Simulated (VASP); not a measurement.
# CSO: band edges, masses and strain, part 9 of 11

Wanted: where the band edges of CSO lie, how heavy the carriers are and how strain moves the gap. The start is a computed cell from the Materials Project.

VASP 6.6.1, plane waves and PAW; the level of theory is named at each step.

So far. Step 16 (Bands of the strained cell, strain along x 0.5 %): On this path the gap is indirect, 4.91 eV, with the valence top at M and the conduction bottom between Γ and Y. The least direct gap is 5.00 eV. Step 18 (Bands of the strained cell): The run ends at a pressure of -0.09 GPa, with forces up to 0.0016 eV/Å.

## Step 20: Bands of the strained cell

Level of this step: PBEsol; plane waves and PAW (C, S, O) (VASP).

INCAR

```
SYSTEM = CSO
PREC = Accurate
ENCUT = 520
EDIFF = 1E-06
NELM = 100
ISMEAR = 0
SIGMA = 0.02
LREAL = .FALSE.
ALGO = Normal
GGA = PS
NBANDS = 21
LORBIT = 11
LWAVE = .FALSE.
LCHARG = .FALSE.
KPAR = 4
ISIF = 2
```

POSCAR

```
CSO
1.0
    2.6007160000     -3.6460003050      0.0000000000
    2.6007160000      3.6460003050      0.0000000000
   -0.9309900000      0.0000000000      4.1416230000
C S O
1 1 1
Direct
    0.5803366531      0.5803366531      0.2484112823
    0.3135849170      0.3135849170      0.9962117265
    0.7818894299      0.7818894299      0.4386559912
```

KPOINTS

```
Automatic mesh
0
Gamma
8 8 8
0 0 0
```

KPOINTS_OPT

```
Line mode
16
Line-mode
Reciprocal
  0.00000000   0.00000000   0.00000000 GAMMA
  0.37720157   0.37720157  -0.54553492 Y

  0.37720157   0.37720157  -0.54553492 Y
  0.43514667   0.43514667  -0.47678416 F

  0.43514667   0.43514667  -0.47678416 F
  0.31925647   0.31925647   0.38571433 H

  0.31925647   0.31925647   0.38571433 H
  0.00000000   0.00000000   0.50000000 Z

  0.00000000   0.00000000   0.50000000 Z
  0.50000000  -0.50000000   0.50000000 I

  0.50000000  -0.50000000   0.50000000 I
  0.56485333  -0.43514667   0.47678416 F1

  0.68074353  -0.31925647  -0.38571433 H1
  0.62279843  -0.37720157  -0.45446508 Y1

  0.62279843  -0.37720157  -0.45446508 Y1
  0.50000000  -0.50000000   0.00000000 X

  0.50000000  -0.50000000   0.00000000 X
  0.00000000   0.00000000   0.00000000 GAMMA

  0.00000000   0.00000000   0.00000000 GAMMA
  0.50000000   0.00000000  -0.50000000 N

  0.50000000   0.00000000   0.00000000 M
  0.00000000   0.00000000   0.00000000 GAMMA
```

Potentials, in the order of the species: C, S and O (PBE family, release 64).

The run is started by

```sh
$ mpirun -np 4 vasp_std
```

Log:

```text
[... set-up lines as in an earlier step ...]
 entering main loop
       N       E                     dE             d eps       ncg     rms          rms(c)
DAV:   1     0.718361943169E+02    0.71836E+02   -0.66217E+03  6300   0.631E+02
DAV:   2    -0.161900115313E+02   -0.88026E+02   -0.82894E+02  8191   0.155E+02
DAV:   3    -0.217318416438E+02   -0.55418E+01   -0.54837E+01  7781   0.384E+01
DAV:   4    -0.217831998223E+02   -0.51358E-01   -0.51337E-01  7895   0.438E+00
[...]
DAV:  12    -0.205708627401E+02   -0.62506E-04   -0.35399E-05  7253   0.342E-02    0.117E-02
DAV:  13    -0.205708714741E+02   -0.87340E-05   -0.73028E-06  8072   0.141E-02    0.716E-03
DAV:  14    -0.205708720251E+02   -0.55099E-06   -0.33603E-07  6310   0.397E-03
   1 F= -.20570872E+02 E0= -.20570872E+02  d E =-.411904E-16
 Start KPOINTS_OPT (optional k-point list driver)
k-point batch [1-150\176]
       N       E                     dE             ncg
DAV:   1    -0.978752257050E+04   -0.75017E+05     6300
DAV:   2    -0.221944845062E+05   -0.12407E+05     8219
DAV:   3    -0.229898783890E+05   -0.79539E+03     7807
DAV:   4    -0.229969903379E+05   -0.71119E+01     7804
DAV:   5    -0.229970843974E+05   -0.94060E-01     7947
DAV:   6    -0.229970862476E+05   -0.18502E-02     8022
DAV:   7    -0.229970862915E+05   -0.43904E-04     7957
DAV:   8    -0.229970862925E+05   -0.96252E-06     4959
k-point batch [151-176\176]
       N       E                     dE             ncg
DAV:   1     0.539597525358E+05   -0.87583E+04     1092
DAV:   2     0.516766789415E+05   -0.22831E+04     1433
DAV:   3     0.515211933437E+05   -0.15549E+03     1355
DAV:   4     0.515197115132E+05   -0.14818E+01     1306
DAV:   5     0.515196924377E+05   -0.19076E-01     1380
DAV:   6     0.515196920777E+05   -0.35999E-03     1402
DAV:   7     0.515196920695E+05   -0.82204E-05     1404
DAV:   8     0.515196920693E+05   -0.17710E-06      895
```

It took 39 s on 4 MPI ranks of Intel Xeon 6975P-C (Granite Rapids), shared host; peak memory 1.8 GiB; 2 min of CPU time.

OUTCAR, selected parts (step 20):

```text
  Total        0.0282282     -0.1113079     -0.0575007      0.0000000      0.0000000     -0.0202514
  in kB        0.5758165     -2.2705263     -1.1729345      0.0000000      0.0000000     -0.4131009
  external PRESSURE =      -0.9558815 kB  Pullay stress =       0.0000000 kB

 POSITION                                       TOTAL-FORCE (eV/Angst)
 -----------------------------------------------------------------------------------
      2.78731      0.00000      1.02883        -0.001444      0.000000     -0.000307
      0.70363      0.00000      4.12593         0.001161      0.000000     -0.000680
      3.65856      0.00000      1.81675         0.000283      0.000000      0.000987
 -----------------------------------------------------------------------------------
    total drift:                               -0.000543     -0.000000     -0.000563

  FREE ENERGIE OF THE ION-ELECTRON SYSTEM (eV)
  ---------------------------------------------------
  free  energy   TOTEN  =       -20.5708720251 eV

  energy  without entropy=      -20.5708720251  energy(sigma->0) =      -20.57087203

[... 2 parts as in an earlier step ...]

[... 1 further part left out ...]
[key lines of the parts left out:]
E-fermi :  -2.7283
```

The run ends at a pressure of -0.10 GPa, with forces up to 0.0015 eV/Å.

## Step 21: Strained cell, atoms relaxed

Changes to INCAR since step 20:

```diff
@@ -10,3 +10,3 @@
 GGA = PS
-NBANDS = 21
+NBANDS = 14
 LORBIT = 11
@@ -15,2 +15,5 @@
 KPAR = 4
+IBRION = 2
+NSW = 30
 ISIF = 2
+EDIFFG = -0.003
```

POSCAR

```
CSO
1.0
    2.6007160000     -3.6278610000      0.0000000000
    2.6007160000      3.6278610000      0.0000000000
   -0.9309900000      0.0000000000      4.1209148850
C S O
1 1 1
Direct
    0.5803402995      0.5803402995      0.2484106748
    0.3135718326      0.3135718326      0.9962053842
    0.7818988679      0.7818988679      0.4386629410
```

KPOINTS is that of step 20.

The run is started by

```sh
$ mpirun -np 4 vasp_std
```

Log:

```text
[... set-up lines as in an earlier step ...]
 entering main loop
       N       E                     dE             d eps       ncg     rms          rms(c)
DAV:   1     0.864326592188E+02    0.86433E+02   -0.70681E+03  4200   0.949E+02
DAV:   2    -0.142614799037E+02   -0.10069E+03   -0.94648E+02  5924   0.205E+02
DAV:   3    -0.217164285862E+02   -0.74549E+01   -0.74106E+01  5034   0.617E+01
DAV:   4    -0.217990540148E+02   -0.82625E-01   -0.82593E-01  5214   0.780E+00
[...]
DAV:  12    -0.205705746002E+02   -0.61546E-04   -0.41070E-05  4788   0.527E-02    0.979E-03
DAV:  13    -0.205705848156E+02   -0.10215E-04   -0.89859E-06  5250   0.211E-02    0.399E-03
DAV:  14    -0.205705851577E+02   -0.34212E-06   -0.23498E-07  3930   0.505E-03
   1 F= -.20570585E+02 E0= -.20570585E+02  d E =-.205706E+02
[...]
2 F= -.20561030E+02 E0= -.20561030E+02  d E =0.955509E-02
[...]
3 F= -.20571068E+02 E0= -.20571068E+02  d E =-.482691E-03
[...]
4 F= -.20569022E+02 E0= -.20569022E+02  d E =0.204548E-02
[...]
5 F= -.20571238E+02 E0= -.20571238E+02  d E =-.170437E-03
[...]
reached required accuracy - stopping structural energy minimisation
```

Wall time 46 s (4 MPI ranks); peak memory 1.2 GiB; 2.5 min of CPU time.

Parts of OUTCAR (step 21):

```text
  Total        0.0361692     -0.1115340     -0.0488131      0.0000000      0.0000000     -0.0137424
  in kB        0.7452159     -2.2980033     -1.0057270      0.0000000      0.0000000     -0.2831423
  external PRESSURE =      -0.8528382 kB  Pullay stress =       0.0000000 kB

 POSITION                                       TOTAL-FORCE (eV/Angst)
 -----------------------------------------------------------------------------------
      2.78751      0.00000      1.02386         0.000043      0.000000      0.001386
      0.70126      0.00000      4.10316         0.000337      0.000000     -0.001871
      3.66073      0.00000      1.80963        -0.000379      0.000000      0.000485
 -----------------------------------------------------------------------------------
    total drift:                               -0.000230      0.000000     -0.000431

  FREE ENERGIE OF THE ION-ELECTRON SYSTEM (eV)
  ---------------------------------------------------
  free  energy   TOTEN  =       -20.5712382864 eV

  energy  without entropy=      -20.5712382864  energy(sigma->0) =      -20.57123829

[... 2 parts as in an earlier step ...]

[... 2 further parts left out ...]
[key lines of the parts left out:]
E-fermi :  -2.6505
```

The relaxation ends 0.2 meV an atom lower, with a largest force of 0.0019 eV/Å.

## Step 22: Bands of the strained cell

Changes to INCAR since step 21:

```diff
@@ -10,3 +10,3 @@
 GGA = PS
-NBANDS = 14
+NBANDS = 21
 LORBIT = 11
@@ -15,5 +15,2 @@
 KPAR = 4
-IBRION = 2
-NSW = 30
 ISIF = 2
-EDIFFG = -0.003
```

POSCAR

```
CSO
1.0
    2.6007160000     -3.6278610000      0.0000000000
    2.6007160000      3.6278610000      0.0000000000
   -0.9309900000      0.0000000000      4.1209148850
C S O
1 1 1
Direct
    0.5803827962      0.5803827962      0.2484551024
    0.3130361041      0.3130361041      0.9956914203
    0.7823920997      0.7823920997      0.4391324773
```

KPOINTS is that of step 21.

KPOINTS_OPT

```
Line mode
16
Line-mode
Reciprocal
  0.00000000   0.00000000   0.00000000 GAMMA
  0.37847676   0.37847676  -0.54599140 Y

  0.37847676   0.37847676  -0.54599140 Y
  0.43700569   0.43700569  -0.47744964 F

  0.43700569   0.43700569  -0.47744964 F
  0.31994784   0.31994784   0.38546683 H

  0.31994784   0.31994784   0.38546683 H
  0.00000000   0.00000000   0.50000000 Z

  0.00000000   0.00000000   0.50000000 Z
  0.50000000  -0.50000000   0.50000000 I

  0.50000000  -0.50000000   0.50000000 I
  0.56299431  -0.43700569   0.47744964 F1

  0.68005216  -0.31994784  -0.38546683 H1
  0.62152324  -0.37847676  -0.45400860 Y1

  0.62152324  -0.37847676  -0.45400860 Y1
  0.50000000  -0.50000000   0.00000000 X

  0.50000000  -0.50000000   0.00000000 X
  0.00000000   0.00000000   0.00000000 GAMMA

  0.00000000   0.00000000   0.00000000 GAMMA
  0.50000000   0.00000000  -0.50000000 N

  0.50000000   0.00000000   0.00000000 M
  0.00000000   0.00000000   0.00000000 GAMMA
```

The run is started by

```sh
$ mpirun -np 4 vasp_std
```

Log:

```text
[... set-up lines as in an earlier step ...]
 entering main loop
       N       E                     dE             d eps       ncg     rms          rms(c)
DAV:   1     0.725677480928E+02    0.72568E+02   -0.66467E+03  6300   0.633E+02
DAV:   2    -0.161382963626E+02   -0.88706E+02   -0.83469E+02  8205   0.155E+02
DAV:   3    -0.217305590994E+02   -0.55923E+01   -0.55344E+01  7789   0.387E+01
DAV:   4    -0.217819090173E+02   -0.51350E-01   -0.51331E-01  7984   0.438E+00
[...]
DAV:  12    -0.205712290885E+02   -0.61177E-04   -0.34742E-05  7266   0.339E-02    0.117E-02
DAV:  13    -0.205712376659E+02   -0.85774E-05   -0.71768E-06  8058   0.140E-02    0.724E-03
DAV:  14    -0.205712382171E+02   -0.55119E-06   -0.34168E-07  6309   0.399E-03
   1 F= -.20571238E+02 E0= -.20571238E+02  d E =-.615880E-25
 Start KPOINTS_OPT (optional k-point list driver)
k-point batch [1-150\176]
       N       E                     dE             ncg
DAV:   1    -0.986018112738E+04   -0.76185E+05     6300
DAV:   2    -0.221170754729E+05   -0.12257E+05     8381
DAV:   3    -0.228866867483E+05   -0.76961E+03     7777
DAV:   4    -0.228935568407E+05   -0.68701E+01     7839
DAV:   5    -0.228936483459E+05   -0.91505E-01     7927
DAV:   6    -0.228936501391E+05   -0.17932E-02     8142
DAV:   7    -0.228936501814E+05   -0.42300E-04     7819
DAV:   8    -0.228936501823E+05   -0.92328E-06     5123
k-point batch [151-176\176]
       N       E                     dE             ncg
DAV:   1     0.536182351007E+05   -0.85620E+04     1092
DAV:   2     0.513848872154E+05   -0.22333E+04     1414
DAV:   3     0.512391767048E+05   -0.14571E+03     1332
DAV:   4     0.512378029607E+05   -0.13737E+01     1309
DAV:   5     0.512377850628E+05   -0.17898E-01     1402
DAV:   6     0.512377847228E+05   -0.34001E-03     1382
DAV:   7     0.512377847150E+05   -0.78278E-05     1412
DAV:   8     0.512377847148E+05   -0.16976E-06      871
```

Elapsed: 38 s, on 4 MPI ranks; peak memory 1.8 GiB; 2 min of CPU time.

OUTCAR, selected parts (step 22):

```text
  Total        0.0354638     -0.1099651     -0.0491562      0.0000000      0.0000000     -0.0157769
  in kB        0.7306825     -2.2656786     -1.0127961      0.0000000      0.0000000     -0.3250609
  external PRESSURE =      -0.8492641 kB  Pullay stress =       0.0000000 kB

 POSITION                                       TOTAL-FORCE (eV/Angst)
 -----------------------------------------------------------------------------------
      2.78751      0.00000      1.02386        -0.000736      0.000000      0.000658
      0.70126      0.00000      4.10316         0.001379      0.000000     -0.000912
      3.66073      0.00000      1.80963        -0.000643      0.000000      0.000254
 -----------------------------------------------------------------------------------
    total drift:                               -0.000496      0.000000     -0.000701

  FREE ENERGIE OF THE ION-ELECTRON SYSTEM (eV)
  ---------------------------------------------------
  free  energy   TOTEN  =       -20.5712382171 eV

  energy  without entropy=      -20.5712382171  energy(sigma->0) =      -20.57123822

[... 2 parts as in an earlier step ...]

[... 1 further part left out ...]
[key lines of the parts left out:]
E-fermi :  -2.6434
```

Electronic bands along the path, in eV, zero at the valence-band top; v1 is the highest filled band, c1 the lowest empty one:

| point | v4 | v3 | v2 | v1 | c1 | c2 | c3 | c4 |
| --- | --- | --- | --- | --- | --- | --- | --- | --- |
| Γ | -4.12 | -3.93 | -0.16 | -0.06 | 4.96 | 5.00 | 5.61 | 8.52 |
| Y | -4.41 | -4.18 | -0.32 | -0.29 | 5.33 | 5.48 | 7.41 | 9.17 |
| F | -4.42 | -4.37 | -0.45 | -0.43 | 5.57 | 5.73 | 7.78 | 9.16 |
| H | -4.39 | -4.03 | -0.19 | -0.12 | 5.13 | 5.24 | 7.20 | 9.21 |
| Z | -4.24 | -4.17 | -0.49 | -0.01 | 5.23 | 5.67 | 7.96 | 8.54 |
| I | -4.43 | -4.36 | -0.52 | -0.45 | 5.62 | 5.79 | 7.84 | 9.12 |
| F1 | -4.42 | -4.37 | -0.45 | -0.43 | 5.57 | 5.73 | 7.78 | 9.16 |
| jump to H1 | -4.39 | -4.03 | -0.19 | -0.12 | 5.13 | 5.24 | 7.20 | 9.21 |
| Y1 | -4.41 | -4.18 | -0.32 | -0.29 | 5.33 | 5.48 | 7.41 | 9.17 |
| X | -4.16 | -3.96 | -0.20 | -0.17 | 4.93 | 5.23 | 7.10 | 9.15 |
| Γ | -4.12 | -3.93 | -0.16 | -0.06 | 4.96 | 5.00 | 5.61 | 8.52 |
| N | -4.27 | -4.04 | -0.15 | -0.06 | 5.01 | 5.28 | 7.18 | 8.62 |
| jump to M | -4.28 | -4.15 | -0.40 | 0.00 | 5.13 | 5.48 | 7.96 | 8.65 |
| Γ | -4.12 | -3.93 | -0.16 | -0.06 | 4.96 | 5.00 | 5.61 | 8.52 |

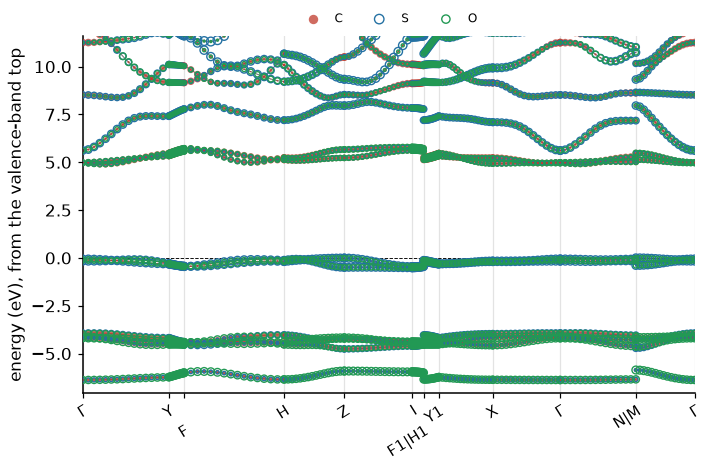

Electronic bands along the path; dots are coloured as in the legend, and their area grows with the weight.

On this path the gap is indirect, 4.90 eV, with the valence top at M and the conduction bottom between Γ and Y. The least direct gap is 4.98 eV.

## Step 23: Strained cell, atoms relaxed

Changes to INCAR since step 22:

```diff
@@ -10,3 +10,3 @@
 GGA = PS
-NBANDS = 21
+NBANDS = 14
 LORBIT = 11
@@ -15,2 +15,5 @@
 KPAR = 4
+IBRION = 2
+NSW = 30
 ISIF = 2
+EDIFFG = -0.003
```

POSCAR

```
CSO
1.0
    2.6007160000     -3.6278610000      0.0000000000
    2.6007160000      3.6278610000      0.0000000000
   -0.9309900000      0.0000000000      4.1623311150
C S O
1 1 1
Direct
    0.5803402995      0.5803402995      0.2484106748
    0.3135718326      0.3135718326      0.9962053842
    0.7818988679      0.7818988679      0.4386629410
```

KPOINTS is that of step 22.

The run is started by

```sh
$ mpirun -np 4 vasp_std
```

Log:

```text
[... set-up lines as in an earlier step ...]
 entering main loop
       N       E                     dE             d eps       ncg     rms          rms(c)
DAV:   1     0.863699486930E+02    0.86370E+02   -0.70397E+03  4200   0.948E+02
DAV:   2    -0.140787466817E+02   -0.10045E+03   -0.94254E+02  5966   0.204E+02
DAV:   3    -0.216767416093E+02   -0.75980E+01   -0.75486E+01  5082   0.620E+01
DAV:   4    -0.217632470635E+02   -0.86505E-01   -0.86473E-01  5136   0.796E+00
[...]
DAV:  12    -0.205704423242E+02   -0.59800E-04   -0.39938E-05  4806   0.521E-02    0.106E-02
DAV:  13    -0.205704538882E+02   -0.11564E-04   -0.10264E-05  5196   0.225E-02    0.413E-03
DAV:  14    -0.205704541905E+02   -0.30234E-06   -0.22983E-07  3996   0.490E-03
   1 F= -.20570454E+02 E0= -.20570454E+02  d E =-.205705E+02
[...]
2 F= -.20560177E+02 E0= -.20560177E+02  d E =0.102768E-01
[...]
3 F= -.20570965E+02 E0= -.20570965E+02  d E =-.510964E-03
[...]
4 F= -.20568714E+02 E0= -.20568714E+02  d E =0.225089E-02
[...]
5 F= -.20571147E+02 E0= -.20571147E+02  d E =-.182337E-03
[...]
reached required accuracy - stopping structural energy minimisation
```

It took 48 s on 4 MPI ranks; peak memory 1.3 GiB.

Parts of OUTCAR (step 23):

```text
  Total        0.0176035     -0.1140975     -0.0671162      0.0000000      0.0000000     -0.0249752
  in kB        0.3590876     -2.3274296     -1.3690757      0.0000000      0.0000000     -0.5094587
  external PRESSURE =      -1.1124725 kB  Pullay stress =       0.0000000 kB

 POSITION                                       TOTAL-FORCE (eV/Angst)
 -----------------------------------------------------------------------------------
      2.78711      0.00000      1.03379        -0.000919      0.000000     -0.000142
      0.70600      0.00000      4.14871         0.000600      0.000000     -0.000964
      3.65639      0.00000      1.82386         0.000319      0.000000      0.001106
 -----------------------------------------------------------------------------------
    total drift:                               -0.000323      0.000000     -0.000227

  FREE ENERGIE OF THE ION-ELECTRON SYSTEM (eV)
  ---------------------------------------------------
  free  energy   TOTEN  =       -20.5711474907 eV

  energy  without entropy=      -20.5711474907  energy(sigma->0) =      -20.57114749

[... 2 parts as in an earlier step ...]

[... 2 further parts left out ...]
[key lines of the parts left out:]
E-fermi :  -2.7190
```

The relaxation ends 0.2 meV an atom lower, with a largest force of 0.0012 eV/Å.

[end of part 9 of 11]

[Lines on the potential files, build, host, timing and source positions are cut from VASP's logs without a mark.]

[Logs are printed without paths, hosts, clocks, repeated set-up lines and the standing remarks that a program may print on its own settings, such as how far it seeks lower states.]

[Hosts, paths, dates, database ids (printed as entryN), source tags and the programs' standing remarks are cut or masked in the printed files.]

[In band tables of VASP the shares of atoms and orbitals are scaled to a sum of 1 inside the atoms' spheres.]
